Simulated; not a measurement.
```
La Ni Si
1.0
     7.15384    0.00000    0.00000
     0.00000    7.15384    0.00000
     0.00000    0.00000    7.15384
La Ni Si
6 6 6
Direct
  0.60567 0.60570 0.90432
  0.13579 0.09311 0.40030
  0.58899 0.06607 0.97862
  0.13101 0.66653 0.82742
  0.60698 0.08889 0.52209
  0.10763 0.63522 0.29986
  0.84009 0.77904 0.55684
  0.86890 0.94861 0.20810
  0.93852 0.00287 0.78859
  0.52080 0.43925 0.28870
  0.82068 0.29390 0.26439
  0.04257 0.20367 0.04646
  0.47328 0.63650 0.53863
  0.87983 0.31776 0.79767
  0.64595 0.74050 0.27794
  0.21310 0.20170 0.78417
  0.77857 0.47682 0.51214
  0.30629 0.35444 0.08366
```

Not relaxed (largest force 1.2 eV/Å); computed without spin polarisation.

All numbers below come from an electronic-structure code, DFT PBEsol, scalar-relativistic, plane waves, PAW.

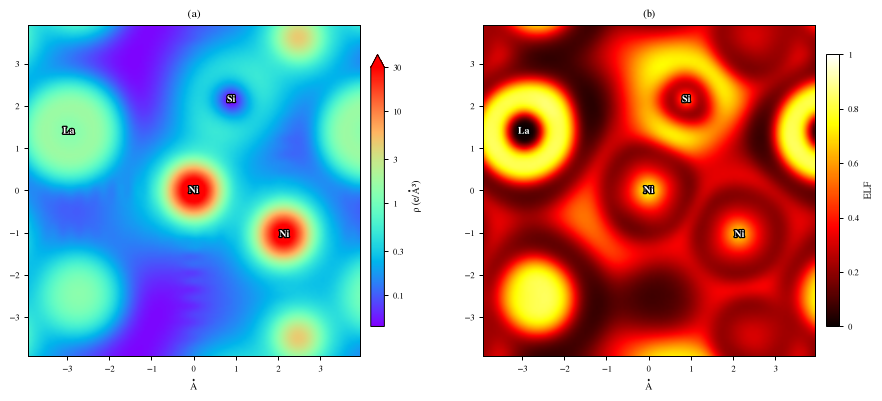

LaSiNi (amorphous cell). (a) valence pseudo-density; (b) ELF on the (001) plane of the calculation cell.

In a PAW calculation such maps are meaningful between the atoms, not at the nuclei.

> What do the fields say about this system?

The section cuts through La, Ni and Si sites.
Atoms just off the plane (La, 0.8 Å away and Ni, 0.6 Å away) can leave unmarked features too.
Between the atoms the lowest density in this plane is 0.05 e/Å³.
The features right at La and Ni lie inside the PAW spheres, where the map follows smoothed inner orbitals and isn't to be read closely.

Cost: the PBEsol single point behind this (18 atoms in its input) took 31 s of wall time on 8 threads of AMD EPYC 7B13 (Zen 3), with a peak memory of 2.7 GiB. Launch command: `dft run input.yaml --threads 8 --pin off --max-ram 14336MiB --backend cpu --events-out ev --progress --plain --runs-dir out`. The host was shared with other jobs. The program was a development build.
